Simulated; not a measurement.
**Single-point calculation, with input and output: TiC**

System: TiC (R-3m, 2 atoms in the cell).
Method: DFT PBEsol, scalar-relativistic, plane waves, PAW, no spin polarisation.

The structure derives from an entry of the Crystallography Open Database. It belongs to a series of runs on one base structure; here: band edges of the strained film's bulk. Figures and captions count atoms from 1; the log counts them from 0 in places.

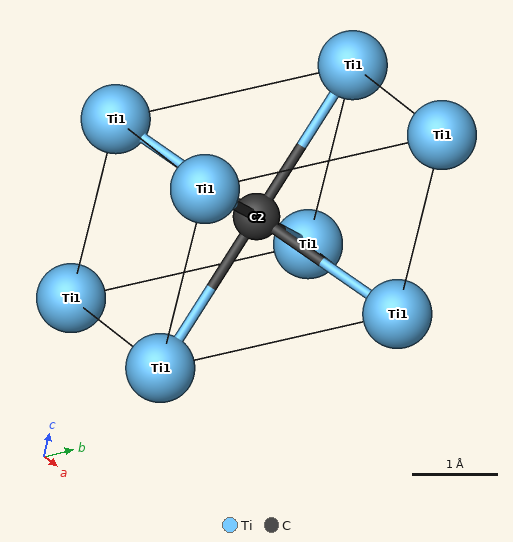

*The input geometry (ball-and-stick view of the reduced cell, seen slightly off an axis; atoms are numbered from 1 in the order of the input). An atom can appear more than once, as a periodic image.*

Near neighbours in the periodic cell (some may lie outside the picture): Ti has 6 C at 2.13 Å; C has 6 Ti at 2.13 Å.

Input file
```yaml
crystal:
  lattice:
    - [2.9726300373, -5.7e-09, 0.000242678]
    - [-1.4863150236, 2.5743731369, 0.0]
    - [1.4865225554, 0.8582441975, 2.5097370333]
  atoms:
    - { symbol: Ti, position: [0.0, 0.0, 0.0] }
    - { symbol: C, position: [0.0, 0.5, 0.5] }
basis:
  ecutwfc: 420
kpoints:
  mp_grid: { grid: [12, 12, 14] }
hamiltonian:
  xc: pbesol
scf:
  occupations: { method: gaussian, width: 0.1 }
output:
  forces: true
  stress: true
  eigenvalues: true
  write_density: true
  write_potential: true
  elf: true
  volumetric_format: npy
```

Run on 2 threads of Intel Xeon @ 2.50GHz (Skylake/Cascade Lake), 16 GiB of memory available, shared host.

Launch command:
```bash
dft run input.yaml --threads 2 --pin off --max-ram 5120MiB --backend cpu --events-out ev --progress --plain --runs-dir out
```

What the program printed
```
Engine: dft, x86_64-unknown-linux-gnu
Pseudopotentials: kind: paw
Pseudopotential: Ti, paw, valence charge 12, recommended cutoff 420 eV (normal), Ti.paw
Pseudopotential: C, paw, valence charge 4, recommended cutoff 420 eV (normal), C.paw
Functional definition: PBEsol
  exchange = pbesol_x
  correlation = pbesol_c
Crystal: 2 atoms, lattice volume = 19.205 Å³
Basis set: ecut = 420 eV, 357 PW (Γ), exchange–correlation on 40×40×48 points (8 copies of the dense FFT grid, shifted against one another)
Bands: 12, of which v1, the nominal top of the filled ones, is band 8 counted from 1 (7 counted from 0)
Symmetry: 4 space group operations
Space group: C2/m (ITA 12), of the structure as read, at distance tolerance 2.7e-5 Å
k-points: 554 of 2016
Non-local potential: Ti, projectors of the file, l = 0: 3, l = 1: 2, l = 2: 3, l = 3: 1
Non-local potential: C, projectors of the file, l = 0: 2, l = 1: 2, l = 2: 1
PAW form: soft (Blöchl's): semilocal exchange-correlation on the pseudo side does not see the compensation charge
PAW frozen core: Ti, regenerated for the run's functional, and the local potential with it (the file was generated under x = pbe(κ = 0.804, μ = 0.2195149727645171), c = pbe(β = 0.06672455060314922))
PAW frozen core: C, regenerated for the run's functional, and the local potential with it (the file was generated under x = pbe(κ = 0.804, μ = 0.2195149727645171), c = pbe(β = 0.06672455060314922))
PAW one-centre angular grid: Ti, 590 points (default); XC on 64 Gauss nodes
PAW one-centre angular grid: C, 110 points (default); XC on 64 Gauss nodes
Initial density: superposition of atomic densities (neutral atoms: chi_scale 0, normalization atom), corrected by the library's trained network
Initial wavefunctions: pseudopotential atomic-orbital guess
Functional: x = pbesol(κ = 0.804, μ = 0.12345679012345678), c = pbesol(β = 0.046)
SCF iter   1: F=—  HF=-2722.395146 eV  |F-HF|=—  |Δ(HF+E_count)|=         —  Δρ=1.06e-2  dr2=2.41e-2  ethr=1.77e-3  ⟨swp⟩=4.3  Hψ=33202  notcnv=0
preconditioner: auto → none  [metal: Δε(μ)=0.020 eV  Ē_g=8.220 eV  σ=0.100 eV  W_gap=0.11  n_scr=8 (ndim 8)  ℏωp=24.0 eV  f_vac=0.000  D(μ)=0.24/eV (n_scr^D=0)  sad-step TF]
SCF iter   2: F=—  HF=-2722.391575 eV  |F-HF|=—  |Δ(HF+E_count)|=   3.57e-3  Δρ=7.12e-3  dr2=1.19e-2  ethr=1.51e-4  ⟨swp⟩=1.0  Hψ=11080  notcnv=0
SCF iter   3: F=—  HF=-2722.389173 eV  |F-HF|=—  |Δ(HF+E_count)|=   2.40e-3  Δρ=6.45e-4  dr2=5.00e-5  ethr=7.44e-5  ⟨swp⟩=2.1  Hψ=8112  notcnv=0
SCF iter   4: F=—  HF=-2722.389157 eV  |F-HF|=—  |Δ(HF+E_count)|=   1.60e-5  Δρ=1.17e-4  dr2=1.02e-6  ethr=3.13e-7  ⟨swp⟩=3.0  Hψ=11103  notcnv=0
iter 5 did not close the SCF: its close was put off for the readings that it lacked (scf_convergence_deferred on its scf_iter line)
SCF iter   5: F=-2722.389158 eV  HF=-2722.389158 eV  |F-HF|=2.38e-9  |Δ(HF+E_count)|=   6.57e-7  Δρ=4.61e-6  dr2=3.93e-9  ethr=6.39e-9  ⟨swp⟩=2.3  Hψ=8343  notcnv=0
SCF iter   6: F=-2722.389158 eV  HF=-2722.389158 eV  |F-HF|=8.19e-12  |Δ(HF+E_count)|=  5.08e-10  Δρ=5.40e-7  dr2=2.72e-11  ethr=2.45e-11  ⟨swp⟩=4.2  Hψ=30894  notcnv=0
the search or the solves at the SCF's close seem to have found levels that the self-consistency loop had missed (the run counts 1). By its estimate they hold under 1e-12 electrons; where the run keeps them, the occupations were computed again with them
SCF 1 converged in 6 iterations: F = -2722.389158 eV  dr2 = 2.72e-11
  greatest PAW one-centre occupation: 0.999 electrons in one spin orbital (limit 2), on the Ti atom at site 0 (counted from 0), in its partial waves of l = 0
SCF converged after 6 iterations
Free energy (F): -2722.389158 eV
Harris-Foulkes:  -2722.389158 eV  (|F-HF|=8.19e-12)
Internal energy: -2722.387969 eV  (E = F + TS)
E sigma→0 (E₀):  -2722.388563 eV
Entropy (-TS):   -0.001189 eV (-0.594 meV/atom)
Fermi energy:    15.562937 eV
--- Per-component energies (eV) ---
  E_band       = -95.197727
  E_kinetic    = 365.179734
  E_local      = -741.748938  (includes V_loc(G=0)·N_el)
  E_nonlocal   = 33.549393
  E_hartree    = 304.034973
  E_xc         = -147.307380
  E_vxc        = -184.722010  (∫ρ·V_xc dr)
  E_paw        = -1116.628302  (= ΣΔE_a)
  E_vpaw       = -175.525972  (= ΣTr[D̂ρ^β])
  E_aug_tail   = 0.000138  (compensation charges beyond the density's cutoff)
  E_ewald      = -1419.628072
  E_core_change = 0.160485  (= ΣΔE_core)
  E_smearing   = -0.001189  (= −TS)
  E_closure    = -0.000000  (closes the sum)
  Σ components = -2722.389158   (vs F -2722.389158, Δ=0.00e0)
--- Forces (eV/Å), atoms counted from 1 ---
  atom   1  Ti    -0.00000000     0.00000000     0.00000000
  atom   2  C      0.00000000     0.00000000    -0.00000000
  max |Σ_I F_I| component: 1.58e-30 eV/Å
--- Stress (GPa, compression-positive) ---
       12.687067      -0.010736      -0.001364
       -0.010736      12.699464      -0.000788
       -0.001364      -0.000788      -0.076204
  P = ⅓ Tr σ = 8.4368 GPa (84.368 kbar)
--- Band table (eV; the first three rows and the last of 554) ---
  k-point 0: bands = ["-40.5566", "-16.6869", "-16.6503", "-16.6500", "2.9345", "16.0201", "16.3605", "16.3607", "17.1426", "17.4414", "17.4418", "17.4444"]
  k-point 1: bands = ["-40.5524", "-16.7175", "-16.6527", "-16.6524", "3.0551", "15.4308", "16.0274", "16.0277", "16.7700", "16.7700", "17.5015", "18.6265"]
  k-point 2: bands = ["-40.5406", "-16.8023", "-16.6593", "-16.6591", "3.4066", "14.3512", "15.1220", "15.1226", "16.9181", "16.9181", "17.9740", "19.8942"]
  k-point 553: bands = ["-40.4548", "-17.2972", "-16.7341", "-16.7225", "6.8065", "9.4313", "12.2578", "12.5850", "18.5891", "18.8815", "20.1057", "23.9403"]
```

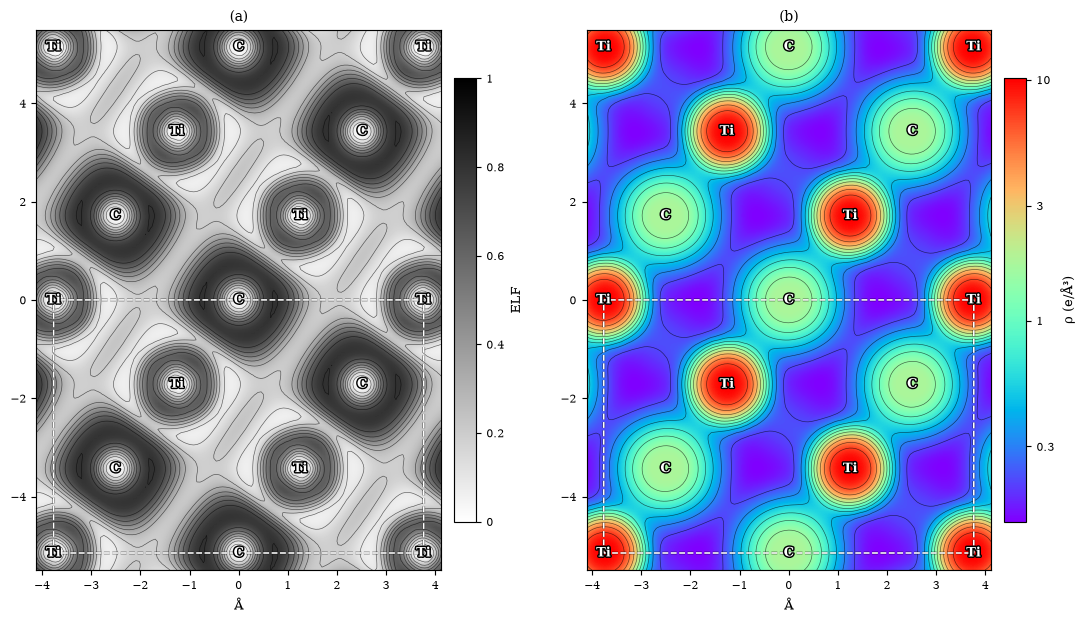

*(a) electron localisation function; (b) valence pseudo-density on the (110) plane of the conventional cell.*

Atoms in the plane: Ti and C. Ti–C (2.13 Å): the density is about 0.55 e/Å³ at the midpoint; the ELF is about 0.30 at the midpoint (no shared pair; the contact is polar). Away from the nuclei the density in this plane falls to 0.15 e/Å³ at its lowest. The strong features right at Ti lie inside the PAW spheres (semicore, d or f shells) and say nothing about bonding. The fields are those of the smooth PAW valence density.

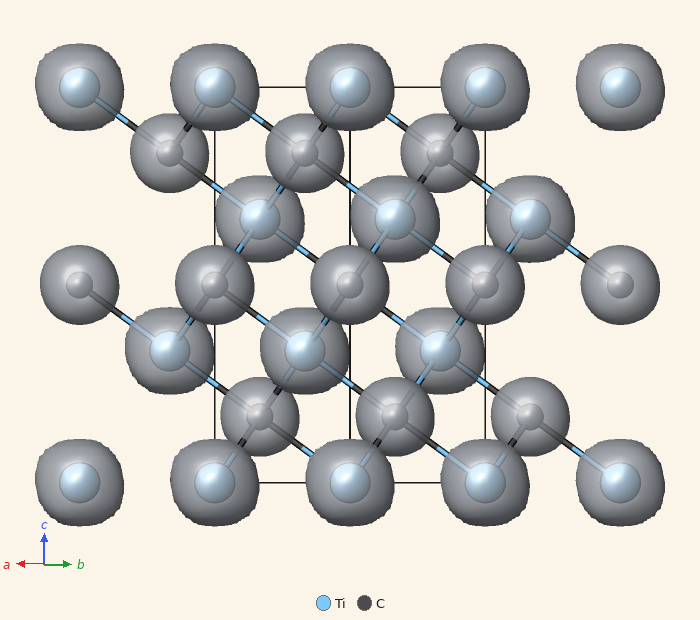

*Isosurface of the valence electron density at 0.8 e/Å³ (grey), seen along [110]. Sticks mark near contacts. The outline is the cell set on symmetry axes.*

At this value the density breaks into separate islands; it holds about 65 % of the electrons treated as valence (semicore included). It is pinched off along the Ti–C (2.13 Å) contacts. On the grid the lowest density along these lines, outside the cores, is 0.55 e/Å³ (Ti–C, 2.13 Å).

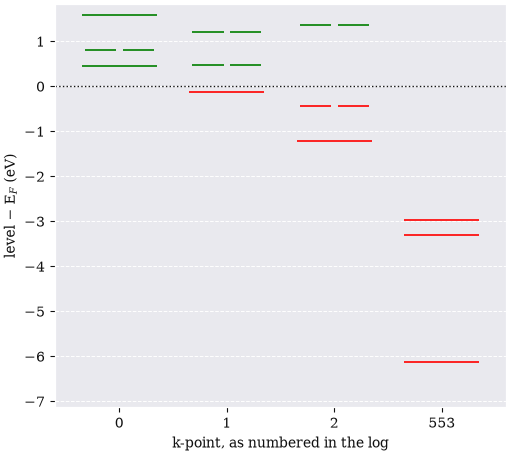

*Kohn–Sham levels near the Fermi level (dotted) at the few k-points that the log prints; levels within 0.02 eV of each other stand side by side.*

The system is metallic on the full mesh.

Summary

| quantity | value |
| --- | --- |
| outcome | converged |
| space group (tolerance 0.01 Å) | R-3m (166) |
| electrons treated | 16 |
| free energy | −2722.3892 eV |
| Fermi energy | 15.563 eV |
| gap on the k-point mesh | none (metallic) |
| pressure | 8.44 GPa |
| largest force (length of the vector) | under 0.001 eV/Å |
| wall time | 5.3 s (CPU time 10 s) |
| peak memory | 0.48 GiB |
